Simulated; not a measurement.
**Hf32SN15: geometry relaxation (part 1 of 3)**

- system: Hf32SN15 (defect cell, 48 atoms in the cell)
- method: DFT PBE, scalar-relativistic, plane waves, PAW, spin-polarised

The structure derives from a Materials Project entry.

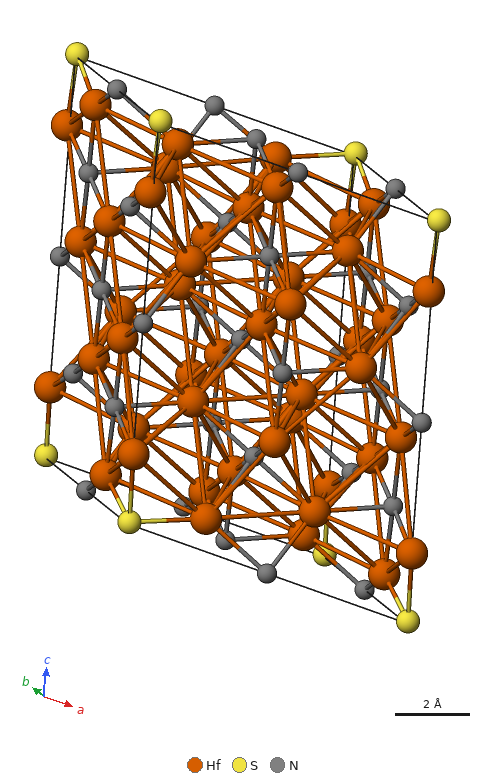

Fig. 1: The structure as given in the input (ball-and-stick view of the cell of the calculation, seen slightly off an axis). An atom can appear more than once, as a periodic image. Near neighbours in the periodic cell (some may lie outside the picture): Hf has 11 Hf at 3.04 to 3.32 Å, 2 N at 2.17 to 2.29 Å and 1 S at 2.15 to 2.34 Å; Hf has 11 Hf at 3.07 to 3.32 Å and 3 N at 2.22 to 2.23 Å; S has 6 Hf at 2.15 to 2.34 Å; N has 6 Hf at 2.17 to 2.29 Å.

The input
```yaml
crystal:
  lattice:
    - [5.313124, 5.313124, -3.242098]
    - [-5.313124, 5.313124, 3.242098]
    - [5.313124, -5.313124, 9.726295]
  atoms:
    - { symbol: Hf, position: [0.2950364595, 0.0727677568, 0.0738916868], spin: 0.5 }
    - { symbol: Hf, position: [0.295536, 0.323884, 0.323884] }
    - { symbol: Hf, position: [0.795536, 0.573884, 0.073884] }
    - { symbol: Hf, position: [0.295536, 0.573884, 0.573884] }
    - { symbol: Hf, position: [0.295536, 0.823884, 0.823884] }
    - { symbol: Hf, position: [0.795536, 0.823884, 0.323884] }
    - { symbol: Hf, position: [0.795536, 0.073884, 0.573884] }
    - { symbol: Hf, position: [0.795536, 0.323884, 0.823884] }
    - { symbol: Hf, position: [0.204464, 0.676116, 0.176116] }
    - { symbol: Hf, position: [0.204464, 0.926116, 0.426116] }
    - { symbol: Hf, position: [0.204464, 0.176116, 0.676116] }
    - { symbol: Hf, position: [0.704464, 0.176116, 0.176116] }
    - { symbol: Hf, position: [0.704464, 0.426116, 0.426116] }
    - { symbol: Hf, position: [0.204464, 0.426116, 0.926116] }
    - { symbol: Hf, position: [0.704464, 0.676116, 0.676116] }
    - { symbol: Hf, position: [0.7057653086, 0.9304798351, 0.9327841071], spin: 0.5 }
    - { symbol: Hf, position: [-0.0035477516, 0.2802873298, 0.0745880613], spin: 0.5 }
    - { symbol: Hf, position: [0.0, 0.528348, 0.323884] }
    - { symbol: Hf, position: [0.5, 0.778348, 0.073884] }
    - { symbol: Hf, position: [0.0, 0.778348, 0.573884] }
    - { symbol: Hf, position: [-0.0023845123, 0.0266537104, 0.8222237553], spin: 0.5 }
    - { symbol: Hf, position: [0.5, 0.028348, 0.323884] }
    - { symbol: Hf, position: [0.5, 0.278348, 0.573884] }
    - { symbol: Hf, position: [0.5, 0.528348, 0.823884] }
    - { symbol: Hf, position: [-0.0057984403, 0.9776816265, 0.1762695002], spin: 0.5 }
    - { symbol: Hf, position: [0.0, 0.221652, 0.426116] }
    - { symbol: Hf, position: [0.5, 0.471652, 0.176116] }
    - { symbol: Hf, position: [0.0, 0.471652, 0.676116] }
    - { symbol: Hf, position: [-0.0047386092, 0.715080872, 0.9243128616], spin: 0.5 }
    - { symbol: Hf, position: [0.5, 0.721652, 0.426116] }
    - { symbol: Hf, position: [0.5, 0.971652, 0.676116] }
    - { symbol: Hf, position: [0.5, 0.221652, 0.926116] }
    - { symbol: S, position: [0.0085429061, 0.0093302401, 0.0052112341], spin: 0.5 }
    - { symbol: "N", position: [0.0, 0.25, 0.25] }
    - { symbol: "N", position: [0.5, 0.5, 0.0] }
    - { symbol: "N", position: [0.0, 0.5, 0.5] }
    - { symbol: "N", position: [0.0, 0.75, 0.75] }
    - { symbol: "N", position: [0.5, 0.75, 0.25] }
    - { symbol: "N", position: [0.5, 0.0, 0.5] }
    - { symbol: "N", position: [0.5, 0.25, 0.75] }
    - { symbol: "N", position: [0.0, 0.5, 0.0] }
    - { symbol: "N", position: [0.0, 0.75, 0.25] }
    - { symbol: "N", position: [0.0, 0.0, 0.5] }
    - { symbol: "N", position: [0.5, 0.0, 0.0] }
    - { symbol: "N", position: [0.5, 0.25, 0.25] }
    - { symbol: "N", position: [0.0, 0.25, 0.75] }
    - { symbol: "N", position: [0.5, 0.5, 0.5] }
    - { symbol: "N", position: [0.5, 0.75, 0.75] }
magnetization:
  spin_polarized: true
basis:
  ecutwfc: 420
  fft_grid_basis: typed
kpoints:
  mp_grid: { grid: [2, 2, 2] }
hamiltonian:
  xc: pbe
  pseudopotentials: { kind: paw }
scf:
  occupations: { method: gaussian, width: 0.05 }
output:
  forces: true
  stress: false
  eigenvalues: false
  bader: false
  write_density: false
  volumetric_format: npy
  populations: true
relax:
  adjacent_minimum: "off"
  max_steps: 30
  f_tol: 0.05
```

Hardware: 8 threads of Arm Neoverse V2, 24 GiB of memory available, shared host.

Run as:
```bash
dft run input.yaml --threads 8 --pin off --max-ram 16384MiB --backend cpu --events-out ev --progress --plain --runs-dir out
```

The program's output
```
settings of this run that can trade accuracy for cost: output.eigenvalues: false. Do not mix this run's numbers with those of runs without the same settings; the input reference describes each key
Engine: dft, aarch64-unknown-linux-gnu
Pseudopotentials: kind: paw
Pseudopotential: Hf, paw, valence charge 26, recommended cutoff 420 eV (normal), Hf.paw
Pseudopotential: S, paw, valence charge 6, recommended cutoff 420 eV (normal), S.paw
Pseudopotential: N, paw, valence charge 5, recommended cutoff 420 eV (normal), N.paw
Functional definition: PBE
  parameter kappa = 0.804
  parameter beta = 0.06672455060314922
  exchange = pbe_x(kappa = kappa, mu = beta*pi^2/3)
  correlation = pbe_c(beta = beta)
Crystal: 48 atoms, lattice volume = 732.177 Å³
Basis set: ecut = 420 eV, 14327 PW (Γ), exchange–correlation on 120×120×180 points (8 copies of the dense FFT grid, shifted against one another)
Bands: 550, of which v1, the nominal top of the filled ones, is band 457 counted from 1 (456 counted from 0)
Symmetry: 1 space group operations
Space group: P1 (ITA 1), of the structure as read, at distance tolerance 9.0e-5 Å
Magnetic group: BNS 1.1 (UNI 1), of the structure as read, at distance tolerance 9.0e-5 Å
k-points: 8
Non-local potential: Hf, projectors of the file, l = 0: 3, l = 1: 2, l = 2: 2, l = 3: 3
Non-local potential: S, projectors of the file, l = 0: 2, l = 1: 2, l = 2: 2
Non-local potential: N, projectors of the file, l = 0: 2, l = 1: 2, l = 2: 1
PAW form: soft (Blöchl's): semilocal exchange-correlation on the pseudo side does not see the compensation charge
PAW one-centre angular grid: Hf, 590 points (default); XC on 64 Gauss nodes
PAW one-centre angular grid: S, 110 points (default); XC on 64 Gauss nodes
PAW one-centre angular grid: N, 110 points (default); XC on 64 Gauss nodes
Initial density: superposition of atomic densities (chi_scale 0.1, normalization cell, long waves kept (reshape's long-wave potential 0.08 eV rms))
Starting moments: Σ|m| = 3.5 μB on 7 of 48 sites
Initial wavefunctions: pseudopotential atomic-orbital guess
Functional: x = pbe(κ = 0.804, μ = 0.2195149727645171), c = pbe(β = 0.06672455060314922)
iter 1 solved again at ethr=8.70e-4 eV; its pass at ethr=3.10e-3 eV (dr2=7.94e0 eV) is discarded
SCF iter   1: F=—  HF=-509795.652148 eV  |F-HF|=—  |Δ(HF+E_count)|=         —  Δρ=2.08e-2 (↑2.08e-2 ↓2.07e-2)  dr2=8.02e0  dr2_m=1.45e-1  M=0.852 μB ∫|m|=1.312 μB  β_m=0.30  ethr=8.70e-4  ⟨swp⟩=1.4  Hψ=39018  notcnv=0
Mixer restart at iter 1: flushing history
preconditioner: auto → Kerker (q_TF=auto, 2.831 Å⁻¹)  [metal: Δε(μ)=0.006 eV  Ē_g=17.551 eV  σ=0.050 eV  W_gap=0.07  n_scr=284 (ndim 8)  ℏωp=40.0 eV  f_vac=0.000  D(μ)=21.45/eV (n_scr^D=140)]
spin=Collinear: Kerker preconditioning applied to the charge; magnetization (m = ρ↑ − ρ↓) channel mixes plain (no charge-response kernel on spin).
SCF iter   2: F=—  HF=-509797.044466 eV  |F-HF|=—  |Δ(HF+E_count)|=    1.39e0  Δρ=1.54e-2 (↑1.52e-2 ↓1.54e-2)  dr2=5.61e0  dr2_m=8.28e-2  M=0.714 μB ∫|m|=1.136 μB  β_m=0.65  ethr=8.70e-4  ⟨swp⟩=2.0  Hψ=9406  notcnv=0
SCF iter   3: F=—  HF=-509799.123701 eV  |F-HF|=—  |Δ(HF+E_count)|=    2.08e0  Δρ=3.86e-3 (↑3.42e-3 ↓3.86e-3)  dr2=1.77e0  dr2_m=2.66e-3  M=0.240 μB ∫|m|=0.452 μB  β_m=0.66  ethr=6.15e-4  ⟨swp⟩=5.2  Hψ=13697  notcnv=0  defer=9
SCF iter   4: F=—  HF=-509798.878136 eV  |F-HF|=—  |Δ(HF+E_count)|=   2.46e-1  Δρ=2.13e-3 (↑2.12e-3 ↓2.13e-3)  dr2=4.26e-1  dr2_m=4.70e-4  M=0.107 μB ∫|m|=0.220 μB  β_m=0.65  ethr=1.94e-4  ⟨swp⟩=2.0  Hψ=14960  notcnv=0  defer=1332
SCF iter   5: F=—  HF=-509798.845305 eV  |F-HF|=—  |Δ(HF+E_count)|=   3.28e-2  Δρ=9.76e-4 (↑9.76e-4 ↓9.72e-4)  dr2=2.87e-2  dr2_m=9.26e-5  M=0.035 μB ∫|m|=0.076 μB  β_m=0.64  ethr=4.67e-5  ⟨swp⟩=2.0  Hψ=14130  notcnv=0  defer=1332
SCF iter   6: F=—  HF=-509798.863190 eV  |F-HF|=—  |Δ(HF+E_count)|=         —  Δρ=5.40e-4 (↑5.40e-4 ↓5.16e-4)  dr2=2.11e-2  dr2_m=2.40e-5  M=0.028 μB ∫|m|=0.051 μB  β_m=0.64  ethr=3.14e-6  ⟨swp⟩=2.0  Hψ=14360  notcnv=0  defer=1332
SCF iter   7: F=—  HF=-509798.862906 eV  |F-HF|=—  |Δ(HF+E_count)|=   2.83e-4  Δρ=3.37e-4 (↑3.37e-4 ↓3.27e-4)  dr2=8.59e-3  dr2_m=1.28e-5  M=0.020 μB ∫|m|=0.037 μB  β_m=0.82  ethr=2.31e-6  ⟨swp⟩=1.6  Hψ=8870  notcnv=0  defer=1332
SCF iter   8: F=—  HF=-509798.861332 eV  |F-HF|=—  |Δ(HF+E_count)|=   1.57e-3  Δρ=9.64e-5 (↑9.64e-5 ↓9.57e-5)  dr2=5.02e-4  dr2_m=8.08e-7  M=0.004 μB ∫|m|=0.008 μB  β_m=0.91  ethr=9.41e-7  ⟨swp⟩=2.1  Hψ=14107  notcnv=0  defer=1332
SCF iter   9: F=—  HF=-509798.861446 eV  |F-HF|=—  |Δ(HF+E_count)|=   1.14e-4  Δρ=4.21e-5 (↑4.21e-5 ↓4.11e-5)  dr2=1.10e-4  dr2_m=1.02e-7  M=0.002 μB ∫|m|=0.003 μB  β_m=0.74  ethr=5.50e-8  ⟨swp⟩=2.0  Hψ=16098  notcnv=0  defer=1332
SCF iter  10: F=—  HF=-509798.861341 eV  |F-HF|=—  |Δ(HF+E_count)|=   1.05e-4  Δρ=2.16e-5 (↑2.09e-5 ↓2.16e-5)  dr2=2.01e-5  dr2_m=6.50e-8  M=0.001 μB ∫|m|=0.002 μB  β_m=0.78  ethr=1.21e-8  ⟨swp⟩=2.2  Hψ=16420  notcnv=0  defer=1332
SCF iter  11: F=-509798.861335 eV  HF=-509798.861336 eV  |F-HF|=1.33e-6  |Δ(HF+E_count)|=   4.43e-6  Δρ=8.05e-6 (↑7.76e-6 ↓8.05e-6)  dr2=1.95e-6  dr2_m=7.24e-9  M=0.000 μB ∫|m|=0.001 μB  ethr=2.20e-9  ⟨swp⟩=3.9  Hψ=24836  notcnv=0
WARN: the starting moments were not kept: the SCF closed with an absolute magnetisation of 8.0e-4 μB, where they sum to 3.5 μB in size (7 sites). That is at most 0.1 of that sum. Measured as dr2_m measures the in/out step, that magnetisation stands 4.1e-9 eV from none, at or under the dr2_threshold of 6.3e-5 eV: it is no larger than a step whose dr2_m would equal this threshold. The system may hold no moment; this SCF shows only that its start led to no more than that. To try another start: raise the starting moments (crystal.atoms[].spin, magnetization.per_species, magnetization.initial_magnetization, or on a non-collinear deck that types none of these the spinor_matrix: blocks that start its atoms; where the total moment is fixed, keep their sum and leave initial_magnetization as it is; typed ones take the place of any that the run laid by itself, positive ones on a crystal's lanthanoids without a Hubbard term where scf.initial_density.shell_occupations: [] is typed) or, if the notice of its spin-set hold's release reads "site moments contracting" or "site moments show no strong build", lengthen the hold (scf.mixing.spin_hold: { on: { confirm: 4 } }). Each may lead to a state that holds a moment. A second SCF, from the converged charge density, with the starting moments and any scf.initial_density.shell_occupations laid on it anew, would have followed, and was not run: the deck does not ask for one (magnetization.retry_lost_moments is false, the default). To let it run, set magnetization.retry_lost_moments: true and run the deck again, where that key's refused combinations let it; where memory then withholds it, that run's warning says so.
SCF 1 converged in 11 iterations: F = -509798.861335 eV  dr2 = 1.95e-6
  greatest PAW one-centre occupation: 0.998 electrons in one spin orbital (limit 2), on the Hf atom at site 23 (counted from 0), in its partial waves of l = 0
relax step   1: F+E_penalty+E_count = -509798.86133499 eV  Δ(F+E_penalty+E_count) = +0.000e0 eV  max|allowed force component| = 4.077e0 eV/Å  Δτ_max = 0.0000 Å  (11 SCF iters, dr2 threshold 6.25e-5 eV, accepted)
Initial density: handed on by an earlier stage of this run
Starting moments: Σ|m| = 3.5 μB on 7 of 48 sites; this step starts from the density that it was given
Initial wavefunctions: those handed on with the density
iter 1 solved again at ethr=6.62e-4 eV; its pass at ethr=3.10e-3 eV (dr2=6.04e0 eV) is discarded
SCF iter   1: F=—  HF=-509800.946352 eV  |F-HF|=—  |Δ(HF+E_count)|=         —  Δρ=9.74e-3 (↑9.74e-3 ↓7.35e-3)  dr2=6.05e0  dr2_m=1.43e-1  M=-0.016 μB ∫|m|=0.135 μB  β_m=0.30  ethr=6.62e-4  ⟨swp⟩=1.0  Hψ=31198  notcnv=0  defer=1076
preconditioner: auto → Kerker (q_TF=auto, 2.831 Å⁻¹)  [metal: Δε(μ)=0.009 eV  Ē_g=17.752 eV  σ=0.050 eV  W_gap=0.10  n_scr=284 (ndim 8)  ℏωp=40.0 eV  f_vac=0.000  D(μ)=20.63/eV (n_scr^D=132)]
spin=Collinear: Kerker preconditioning applied to the charge; magnetization (m = ρ↑ − ρ↓) channel mixes plain (no charge-response kernel on spin).
SCF iter   2: F=—  HF=-509800.999055 eV  |F-HF|=—  |Δ(HF+E_count)|=   5.27e-2  Δρ=7.19e-3 (↑7.19e-3 ↓5.70e-3)  dr2=4.46e0  dr2_m=7.59e-2  M=-0.013 μB ∫|m|=0.101 μB  β_m=0.62  ethr=6.62e-4  ⟨swp⟩=1.0  Hψ=8800  notcnv=0  defer=1202
SCF iter   3: F=—  HF=-509800.460369 eV  |F-HF|=—  |Δ(HF+E_count)|=   5.39e-1  Δρ=1.59e-3 (↑1.59e-3 ↓1.36e-3)  dr2=2.78e-1  dr2_m=1.95e-3  M=0.001 μB ∫|m|=0.018 μB  β_m=0.65  ethr=4.89e-4  ⟨swp⟩=2.2  Hψ=14906  notcnv=0  defer=1328
SCF iter   4: F=—  HF=-509800.486503 eV  |F-HF|=—  |Δ(HF+E_count)|=   2.61e-2  Δρ=1.13e-3 (↑1.13e-3 ↓1.00e-3)  dr2=3.10e-2  dr2_m=1.25e-3  M=0.001 μB ∫|m|=0.013 μB  β_m=0.61  ethr=3.04e-5  ⟨swp⟩=2.1  Hψ=17604  notcnv=0  defer=1328
SCF iter   5: F=—  HF=-509800.514115 eV  |F-HF|=—  |Δ(HF+E_count)|=   2.76e-2  Δρ=4.63e-4 (↑4.33e-4 ↓4.63e-4)  dr2=8.86e-3  dr2_m=5.23e-5  M=0.000 μB ∫|m|=0.004 μB  β_m=0.69  ethr=3.39e-6  ⟨swp⟩=2.0  Hψ=16068  notcnv=0  defer=1328
SCF iter   6: F=—  HF=-509800.517601 eV  |F-HF|=—  |Δ(HF+E_count)|=   3.49e-3  Δρ=2.14e-4 (↑2.14e-4 ↓2.11e-4)  dr2=3.05e-3  dr2_m=1.57e-6  M=-0.000 μB ∫|m|=0.001 μB  β_m=0.77  ethr=9.70e-7  ⟨swp⟩=2.0  Hψ=14050  notcnv=0  defer=1328
SCF iter   7: F=—  HF=-509800.517070 eV  |F-HF|=—  |Δ(HF+E_count)|=   5.31e-4  Δρ=5.25e-5 (↑5.25e-5 ↓5.09e-5)  dr2=2.33e-4  dr2_m=1.69e-7  M=-0.000 μB ∫|m|=0.000 μB  β_m=0.89  ethr=3.34e-7  ⟨swp⟩=2.0  Hψ=15982  notcnv=0  defer=1328
SCF iter   8: F=—  HF=-509800.517156 eV  |F-HF|=—  |Δ(HF+E_count)|=   8.57e-5  Δρ=3.46e-5 (↑3.42e-5 ↓3.46e-5)  dr2=9.30e-5  dr2_m=1.46e-8  M=-0.000 μB ∫|m|=0.000 μB  β_m=0.80  ethr=2.56e-8  ⟨swp⟩=2.0  Hψ=16110  notcnv=0  defer=1328
SCF iter   9: F=-509800.517102 eV  HF=-509800.517138 eV  |F-HF|=3.69e-5  |Δ(HF+E_count)|=   1.75e-5  Δρ=1.54e-5 (↑1.54e-5 ↓1.53e-5)  dr2=2.11e-5  dr2_m=5.02e-10  M=0.000 μB ∫|m|=0.000 μB  ethr=1.02e-8  ⟨swp⟩=2.9  Hψ=30032  notcnv=0
the starting moments were not kept: the SCF closed with an absolute magnetisation of 4.5e-5 μB, where they sum to 3.5 μB in size (7 sites). That is at most 0.1 of that sum. Measured as dr2_m measures the in/out step, that magnetisation stands 2.3e-11 eV from none, at or under the dr2_threshold of 1.0e-4 eV: it is no larger than a step whose dr2_m would equal this threshold.
SCF 2 converged in 9 iterations: F = -509800.517102 eV  dr2 = 2.11e-5
[... from here on the iterations of each SCF are left out, up to the last one ...]
```

Time and hardware: the run behind this (48 atoms in its input) took 17 min (wall time) on 8 threads of Arm Neoverse V2. The machine was shared with other jobs. The program was a development build.
